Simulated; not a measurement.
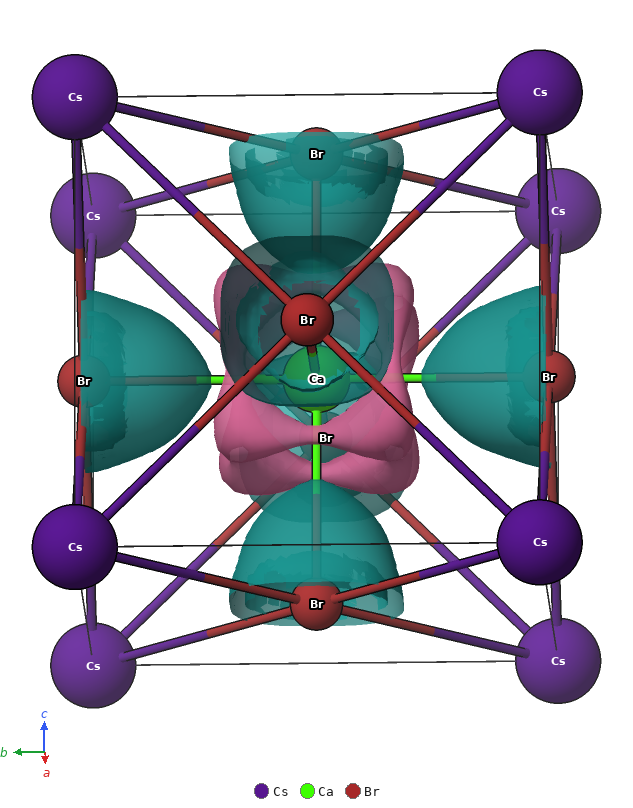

Figure. CsCaBr₃. Density of the crystal less the sum of free-atom densities: teal surfaces at +0.02 and pink ones at −0.02 e/Å³, in the conventional cell seen at an oblique angle (the regions close to the nuclei are left out). Cores are masked to 1.0 Å (Cs), 1.0 Å (Ca) and 0.8 Å (Br).

Space group Pm-3m. The cell comes from a database of computed structures, not from a measurement.

Method: DFT PBE, scalar-relativistic, plane waves, PAW.

Core electrons are frozen (PAW), so the fields are smoothed inside the atomic spheres.

```
Cs Ca Br
1.0
     5.70867    0.00000    0.00000
     0.00000    5.70867    0.00000
     0.00000    0.00000    5.70867
Cs Ca Br
1 1 3
Direct
  0.00000 0.00000 0.00000
  0.50000 0.50000 0.50000
  0.50000 0.00000 0.50000
  0.00000 0.50000 0.50000
  0.50000 0.50000 0.00000
```

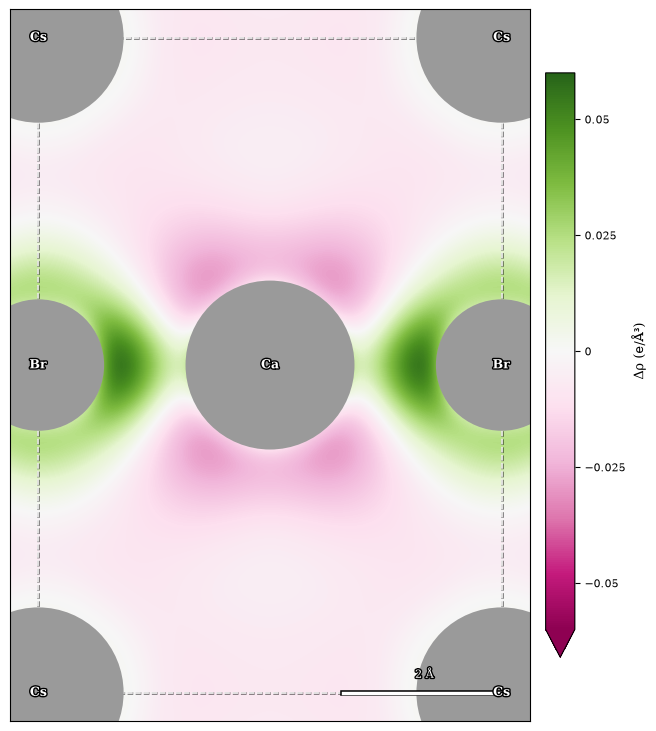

The same field as a map on the (101̄) plane of the conventional cell, with grey discs over the atomic cores.

> Where does charge go when the atoms form this crystal?

Br–Ca (2.85 Å): Δρ is +0.03 e/Å³ at the midpoint.
- Over the whole cell, outside the masked cores, the largest gain, 0.05 e/Å³, lies 1.1 Å from a bromine nucleus, and the largest loss, 0.03 e/Å³, lies 1.3 Å from a calcium nucleus.
- In all about 0.17 e an atom is rearranged against the free atoms.
- Bader charges: Cs +0.87, Ca +1.51 and Br −0.79 e.

The run behind this (5 atoms in its input) took 52 s on one thread of Arm Neoverse N1, with a peak memory of 0.42 GiB. Command: `dft run input.yaml --threads 1 --pin off --max-ram 3072MiB --backend cpu --events-out ev --progress --plain --runs-dir out`. The host was shared with other jobs. The program was a development build.
